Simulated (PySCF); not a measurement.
# B2PLYP/STO-6G run of CH3Cl (chloromethane)

Aim: the vertical ionisation energy of CH3Cl (chloromethane) at B2PLYP/STO-6G, from 2 runs. The job is set up through a Python script.

The results are computed with PySCF 2.14.0.

8 further runs of the same task are left out: 8 set aside as unsound or not needed.

**Measured values to compare with.**

NIST CCCBDB quotes, for the gas: vertical ionisation energy 11.29 eV.

The runs below are set against these values where they give the same quantity.

### Step 1. Starting point

CH3Cl: 5 atoms, total charge 0, spin state singlet. SMILES: `CCl`. Geometry: relaxed at PBE0-D4/def2-TZVP.

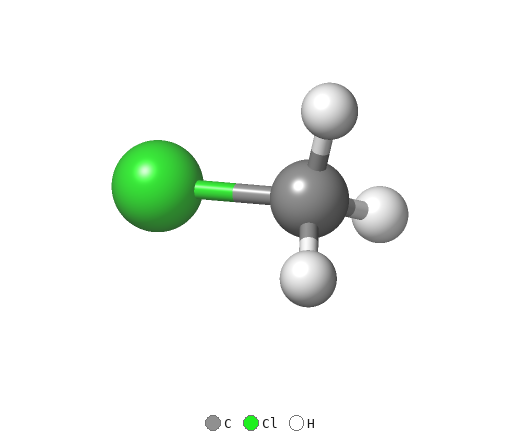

Viewed from a chosen angle; carbon grey, chlorine green, hydrogen white.

### Step 2. The energy at B2PLYP/STO-6G

input.py

```python
from pyscf import gto, dft, mp

mol = gto.M(
    atom='''
C     -0.120900     0.010000     0.051300
Cl     1.469400    -0.290800    -0.672500
H     -0.284800    -0.715400     0.844700
H     -0.880000    -0.097100    -0.720100
H     -0.133800     1.019700     0.455100
''',
    max_memory=1860,
    verbose=4,
    basis='sto-6g',
)

mf = dft.RKS(mol)
mf.xc = '0.53*HF + 0.47*B88, 0.73*LYP'
mf.conv_tol = 1e-10
mf.grids.level = 5
mf.kernel()
if not mf.converged:
    mf = mf.newton().run(mf.mo_coeff, mf.mo_occ)

pt = mp.MP2(mf, frozen=6).run()
etot = mf.e_tot + 0.27 * pt.e_corr
print('PT2 part  %.8f' % (0.27 * pt.e_corr))
print(f'total energy: {etot:.8f} hartree')
```

On the command line:

```
OMP_NUM_THREADS=1 python input.py
```

What it wrote:

```text
PySCF version 2.14.0

[INPUT] num. atoms = 5
[INPUT] num. electrons = 26
[INPUT] charge = 0
[INPUT] spin (= nelec alpha-beta = 2S) = 0
[INPUT] symmetry False subgroup None
[INPUT] Mole.unit = angstrom
[INPUT] Symbol           X                Y                Z      unit          X                Y                Z       unit  Magmom
[INPUT]  1 C     -0.120900000000   0.010000000000   0.051300000000 AA   -0.228467888460   0.018897261246   0.096942950190 Bohr   0.0
[INPUT]  2 Cl     1.469400000000  -0.290800000000  -0.672500000000 AA    2.776763567436  -0.549532357024  -1.270840818770 Bohr   0.0
[INPUT]  3 H     -0.284800000000  -0.715400000000   0.844700000000 AA   -0.538194000276  -1.351910069514   1.596251657420 Bohr   0.0
[INPUT]  4 H     -0.880000000000  -0.097100000000  -0.720100000000 AA   -1.662958989617  -0.183492406695  -1.360791782299 Bohr   0.0
[INPUT]  5 H     -0.133800000000   1.019700000000   0.455100000000 AA   -0.252845355467   1.926953729219   0.860014359290 Bohr   0.0

nuclear repulsion = 51.538287178025
number of shells = 11
number of NR pGTOs = 102
number of NR cGTOs = 17
basis = sto-6g
ecp = {}

******** <class 'pyscf.dft.rks.RKS'> ********
method = RKS
initial guess = minao
damping factor = 0
level_shift factor = 0
DIIS = <class 'pyscf.scf.diis.CDIIS'>
diis_start_cycle = 1
diis_space = 8
diis_damp = 0
SCF conv_tol = 1e-10
SCF conv_tol_grad = None
SCF max_cycles = 50
direct_scf = True
direct_scf_tol = 1e-13
XC library pyscf.dft.libxc version 7.0.0
    S. Lehtola, C. Steigemann, M. J.T. Oliveira, and M. A.L. Marques.,  SoftwareX 7, 1–5 (2018)
XC functionals = 0.53*HF + 0.47*B88, 0.73*LYP
    A. D. Becke.,  Phys. Rev. A 38, 3098 (1988)
    C. Lee, W. Yang, and R. G. Parr.,  Phys. Rev. B 37, 785 (1988)
    B. Miehlich, A. Savin, H. Stoll, and H. Preuss.,  Chem. Phys. Lett. 157, 200 (1989)
radial grids:
    Treutler-Ahlrichs [JCP 102, 346 (1995); DOI:10.1063/1.469408] (M4) radial grids

becke partition: Becke, JCP 88, 2547 (1988); DOI:10.1063/1.454033
pruning grids: <function nwchem_prune>
grids dens level: 5
symmetrized grids: False
atomic radii adjust function: <function treutler_atomic_radii_adjust>
small_rho_cutoff = 0
Set gradient conv threshold to 1e-05
Initial guess from minao.
tot grids = 156648
init E= -497.924125530414
  HOMO = -0.359180886093571  LUMO = 0.12862017683072  gap/eV = 13.27374
cycle= 1 E= -498.133872399519  delta_E= -0.21  |g|= 0.224  |ddm|= 2.43
  HOMO = -0.262316123150149  LUMO = 0.216022876302227  gap/eV = 13.01627
cycle= 2 E= -498.154419936573  delta_E= -0.0205  |g|= 0.138  |ddm|= 0.652
  HOMO = -0.289470154490242  LUMO = 0.246561439850137  gap/eV = 14.58616
cycle= 3 E= -498.160486164863  delta_E= -0.00607  |g|= 0.00739  |ddm|= 0.197
  HOMO = -0.300332335513958  LUMO = 0.239686245173053  gap/eV = 14.69465
cycle= 4 E= -498.160514259188  delta_E= -2.81e-05  |g|= 0.000943  |ddm|= 0.0163
  HOMO = -0.299994294285388  LUMO = 0.240025309266916  gap/eV = 14.69468
cycle= 5 E= -498.16051470688  delta_E= -4.48e-07  |g|= 1.8e-05  |ddm|= 0.00241
  HOMO = -0.29997883191686  LUMO = 0.240027874364877  gap/eV = 14.69433
cycle= 6 E= -498.160514707018  delta_E= -1.38e-10  |g|= 6.45e-07  |ddm|= 3.87e-05
  HOMO = -0.299979247158983  LUMO = 0.240028184119993  gap/eV = 14.69435
cycle= 7 E= -498.160514707019  delta_E= -9.09e-13  |g|= 2.99e-08  |ddm|= 1.59e-06
  HOMO = -0.299979246889342  LUMO = 0.240028148766785  gap/eV = 14.69435
Extra cycle  E= -498.160514707018  delta_E= 4.55e-13  |g|= 1.09e-08  |ddm|= 7.36e-08
converged SCF energy = -498.160514707018

******** <class 'pyscf.mp.mp2.RMP2'> ********
nocc = 7, nmo = 11
frozen orbitals 6
E(RMP2) = -498.240356533335  E_corr = -0.0798418263168848
E(SCS-RMP2) = -498.250776656394  E_corr = -0.0902619493759708
E_corr(same-spin) = -0.00640181792802795
E_corr(oppo-spin) = -0.0734400083888568
PT2 part  -0.02155729
total energy: -498.18207200 hartree
```

Run time: 4.5 s. Hardware: 1 thread of Arm Neoverse N1, shared host; peak memory 0.19 GiB.

### Step 3. The doublet cation, same level

input.xyz

```xyz
5
CH3Cl
C     -0.120900     0.010000     0.051300
Cl     1.469400    -0.290800    -0.672500
H     -0.284800    -0.715400     0.844700
H     -0.880000    -0.097100    -0.720100
H     -0.133800     1.019700     0.455100
```

run.py

```python
from pyscf import gto, dft, mp

system = gto.M(
    atom='input.xyz',
    verbose=3,
    max_memory=1860,
    basis='sto-6g',
    spin=1,
    charge=1,
)

mf = dft.UKS(system, xc='0.53*HF + 0.47*B88, 0.73*LYP')
mf.grids.level = 5
mf.conv_tol = 1e-10
mf.kernel()
if not mf.converged:
    mf = mf.newton().run(mf.mo_coeff, mf.mo_occ)

pt = mp.MP2(mf, frozen=6).run()
e_final = mf.e_tot + 0.27 * pt.e_corr
print('PT2 part  %.8f' % (0.27 * pt.e_corr))
print('Final energy', e_final)
```

On the command line:

```
OMP_NUM_THREADS=1 python run.py
```

What it wrote:

```text
WARN: HOMO -0.359180886093567 >= LUMO -0.359180886093571

converged SCF energy = -497.778278274444  <S^2> = 0.75133897  2S+1 = 2.0013385
E(UMP2) = -497.857695362479  E_corr = -0.0794170880351225
E(SCS-UMP2) = -497.865638731162  E_corr = -0.0873604567181259
PT2 part  -0.02144261
Final energy -497.7997208882134
```

Run time: 7.5 s. Hardware: 1 thread of Arm Neoverse N1, shared host; peak memory 0.2 GiB.

### Step 4. Outcome

Level: B2PLYP/STO-6G, 6 core orbitals frozen.

```
                                                                quantity          value
                                             singlet CH3Cl: total energy  -498.18207 Eh
                                 singlet CH3Cl: dipole moment (SCF part)         2.14 D
                        singlet CH3Cl: HOMO energy (SCF part's orbitals)       -8.16 eV
                        singlet CH3Cl: LUMO energy (SCF part's orbitals)        6.53 eV
                      singlet CH3Cl: HOMO–LUMO gap (SCF part's orbitals)       14.69 eV
                                            doublet cation: total energy  -497.79972 Eh
doublet cation: HOMO energy (SCF part's orbitals) (highest over α and β)      -18.62 eV
 doublet cation: LUMO energy (SCF part's orbitals) (lowest over α and β)      -12.59 eV
                                                    doublet cation: ⟨S²⟩          0.751
                      vertical ionisation energy (to the doublet cation)      10.404 eV
```

**Reading.** The vertical ionisation energy comes to 10.40 eV (1004 kJ/mol). The negative HOMO energy of the first species, 8.16 eV, lies 2.24 eV below that difference. The measured vertical value is 11.29 eV (NIST CCCBDB): this level is 0.89 eV (8 %) too low. In a minimal basis such a difference can be off by several eV, whatever the method. Mulliken charges (doublet cation) run from -0.19 on C1 to +0.54 on Cl2.
